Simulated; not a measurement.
**C2H5AsO2: single-point calculation**

- system: C2H5AsO2, SMILES CC(=O)O[AsH2]
- method: RKS PBEsol-d4/ANO-RCC-VTZP

The geometry comes from this level: PBE0-D4/def2-TZVP. Figures and captions count atoms from 1; the log counts them from 0 in places.

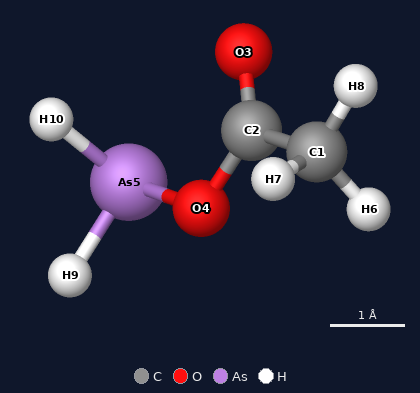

Figure 1. The structure as given in the input (ball-and-stick view, seen at a tilt; atoms are numbered from 1 in the order of the input).

**Input**
```yaml
crystal:
  periodic: [false, false, false]
  atoms:
    - {symbol: C, position_ang: [-0.365320, -1.650087, 0.351861]}
    - {symbol: C, position_ang: [-0.236320, -0.327519, -0.338467]}
    - {symbol: O, position_ang: [-0.349616, -0.151249, -1.527865]}
    - {symbol: O, position_ang: [0.029718, 0.666462, 0.502459]}
    - {symbol: As, position_ang: [0.053609, 2.307251, -0.360851]}
    - {symbol: H, position_ang: [-1.168002, -1.602126, 1.090032]}
    - {symbol: H, position_ang: [0.557173, -1.876670, 0.889452]}
    - {symbol: H, position_ang: [-0.573607, -2.427062, -0.379214]}
    - {symbol: H, position_ang: [0.753563, 2.911826, 0.855856]}
    - {symbol: H, position_ang: [1.381800, 2.097973, -1.080360]}
basis:
  gaussian: {orbitals: ANO-RCC-VTZP}
hamiltonian: {xc: {name: PBEsol}, dispersion: d4}
output: {forces: true}
```

Machine: 4 threads of Arm Neoverse V1, 23 GiB of memory available, shared host.

Launch command:
```bash
dft run in.yaml --threads 4 --pin off --events-out ev --progress --plain --max-ram 10444MiB
```

**Log**
```
Functional definition: PBEsol
  name "PBEsol"
  cite "Perdew et al., Phys. Rev. Lett. 100, 136406 (2008) doi:10.1103/PhysRevLett.100.136406"
  cite "Perdew, Burke & Ernzerhof, Phys. Rev. Lett. 77, 3865 (1996) doi:10.1103/PhysRevLett.77.3865"
  parent pbesol
  exchange = pbesol_x
  correlation = pbesol_c
1581 factors; their error is unknown
mean field evaluation 1: about -67682.6947 eV, gradient 7.5e1 eV
mean field evaluation 2: about -67625.2654 eV, gradient 1.7e2 eV
mean field evaluation 4: about -67692.6677 eV, gradient 2.2e1 eV
mean field evaluation 8: about -67693.5219 eV, gradient 3.2e-1 eV
mean field evaluation 16: about -67693.4505 eV, gradient 5.5e-4 eV
mean field -67693.45052646 eV, -2487.6884225787 hartree, gradient 5.9e-5 eV, S^2 0.000000; 0 other end points of the search recorded, 0 dependent functions left out
the calculation of the forces begins
reference -67693.45059290 eV, -2487.6884250204 hartree; 33, 33 occupied and 200, 200 virtual orbitals, 1581 factors
Total energy: -67693.51930924 eV, -2487.6909502992 hartree
Relativity: scalar
Atom 0 at    -0.365320    -1.650087     0.351861 Å, force     0.024027     0.208179    -0.067458 eV/Å
Atom 1 at    -0.236320    -0.327519    -0.338467 Å, force     0.004523    -0.292227     0.491624 eV/Å
Atom 2 at    -0.349616    -0.151249    -1.527865 Å, force    -0.093129     0.147420    -0.995025 eV/Å
Atom 3 at     0.029718     0.666462     0.502459 Å, force     0.138489    -0.019402     0.652315 eV/Å
Atom 4 at     0.053609     2.307251    -0.360851 Å, force    -0.346339     0.263684    -0.348500 eV/Å
Atom 5 at    -1.168002    -1.602126     1.090032 Å, force    -0.212149    -0.005583     0.215973 eV/Å
Atom 6 at     0.557173    -1.876670     0.889452 Å, force     0.243402    -0.077187     0.163060 eV/Å
Atom 7 at    -0.573607    -2.427062    -0.379214 Å, force    -0.056785    -0.208478    -0.205646 eV/Å
Atom 8 at     0.753563     2.911826     0.855856 Å, force     0.116057     0.014004     0.142708 eV/Å
Atom 9 at     1.381800     2.097973    -1.080360 Å, force     0.181905    -0.030410    -0.049052 eV/Å
Dipole moment:     0.077973     0.001513     0.335167 e Å
```

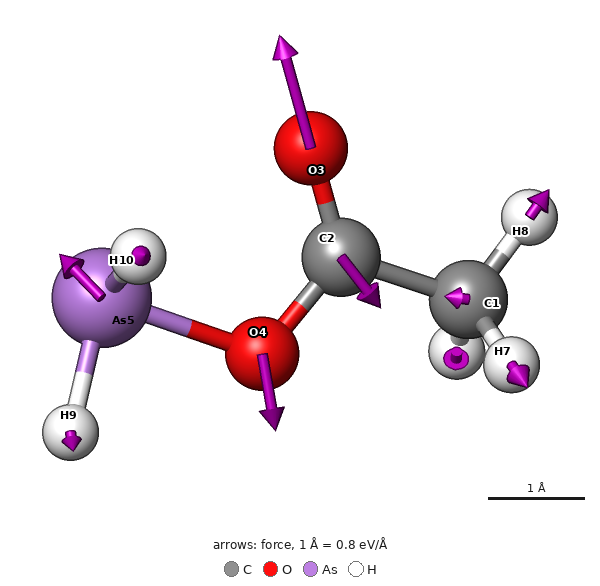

Figure 2. Forces on the atoms as pink arrows (ball-and-stick view, seen at a tilt; atoms are numbered from 1 in the order of the input). The largest act on O3 (1.01 eV/Å); O4 (0.67 eV/Å); C2 (0.57 eV/Å); As5 (0.56 eV/Å). The geometry is not a stationary point of this energy.

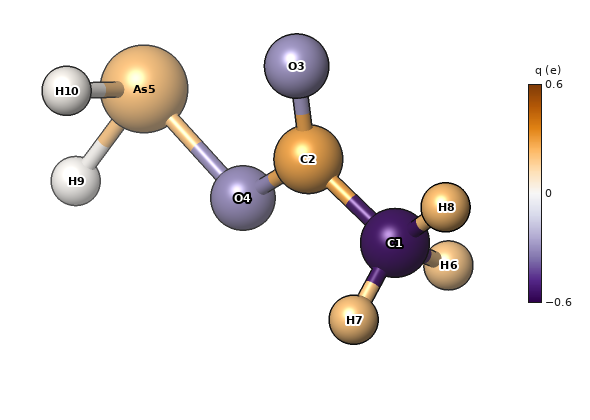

Figure 3. Mulliken charges, as the colour of each atom (ball-and-stick view, seen at a tilt; atoms are numbered from 1 in the order of the input; Mulliken charges depend strongly on the basis). By element: C −0.57 to +0.30, O −0.35 to −0.30, As +0.25 and H +0.02 to +0.22 e.

**Key numbers**

| quantity | value |
| --- | --- |
| outcome | converged |
| total energy | −67693.5193 eV |
| mean-field energy | −67693.4506 eV |
| dispersion energy | −0.0687 eV |
| SCF solution under orbital rotations | stable |
| largest force (length of the vector) | 1.010 eV/Å |
| dipole moment | 1.65 D |
| wall time | 7 s (CPU time 24 s) |
| peak memory | 0.53 GiB |
